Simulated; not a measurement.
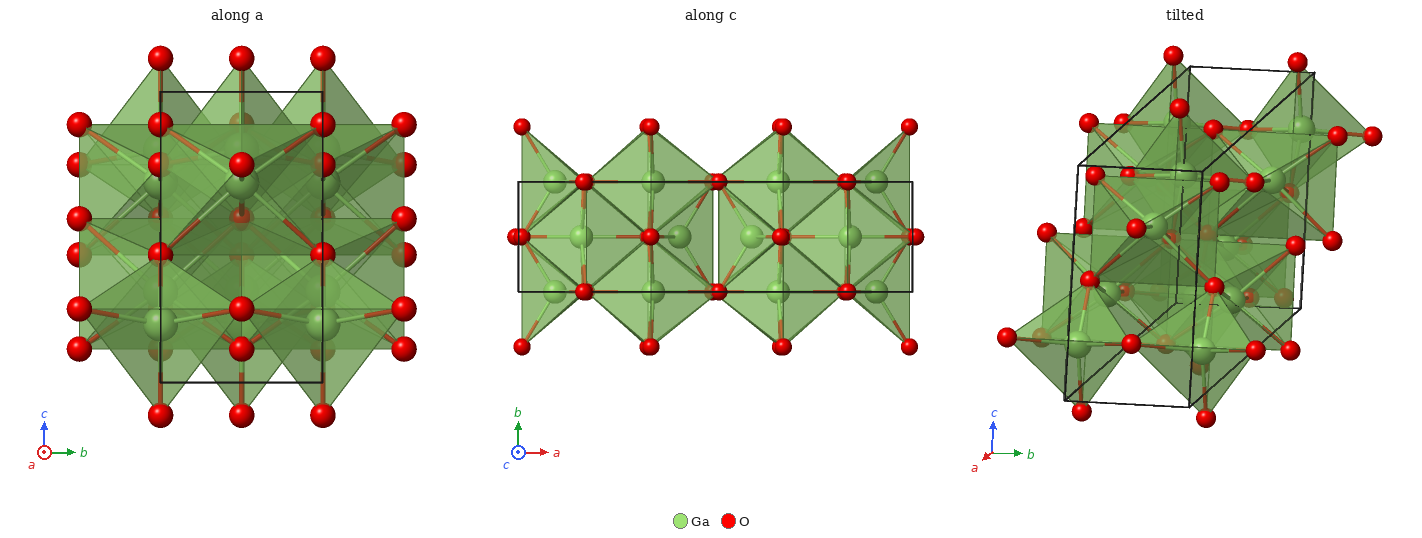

View along the a axis, along the c axis and slightly off an axis, drawn as a polyhedral model. One conventional unit cell is framed, with atoms on its boundary repeated. Some neighbours outside the box are added. Cell: a = 11.876 Å, b = 3.218 Å, c = 5.941 Å, α = 90.00°, β = 104.09°, γ = 90.00°.

State composition, symmetry and coordination.

- It has the composition Ga2O3.
- The structure has C2/m (No. 12) symmetry and a base-centred monoclinic lattice.
- It has 20 atoms to the cell (8 Ga, 12 O).
- Ga takes two kinds of site: 4i with six O in a distorted octahedral arrangement at about 1.9 to 2.2 Å; 4i with four O in a distorted tetrahedral arrangement at about 1.9 Å. O takes three kinds of site: 4i with three Ga in a trigonal planar arrangement at about 1.9 Å; 4i with four Ga in a distorted tetrahedral arrangement at about 1.9 to 2.2 Å; 4i with three Ga at about 1.9 to 2.0 Å.
- The bonds build a three-dimensional framework.

It goes back to a structure listed in the Materials Project. The cell was then strained or its atoms displaced on purpose. It went into a calculation with the program.

The PBE single point behind this (10 atoms in its input) needed 29 s (wall time) on 8 threads of Arm Neoverse N1, with a peak memory of 0.88 GiB. The command was `dft run input.yaml --threads 8 --pin off --max-ram 20480MiB --backend cpu --events-out ev --progress --plain --runs-dir out`. The host was shared, so the time is rough. The program was a development build.
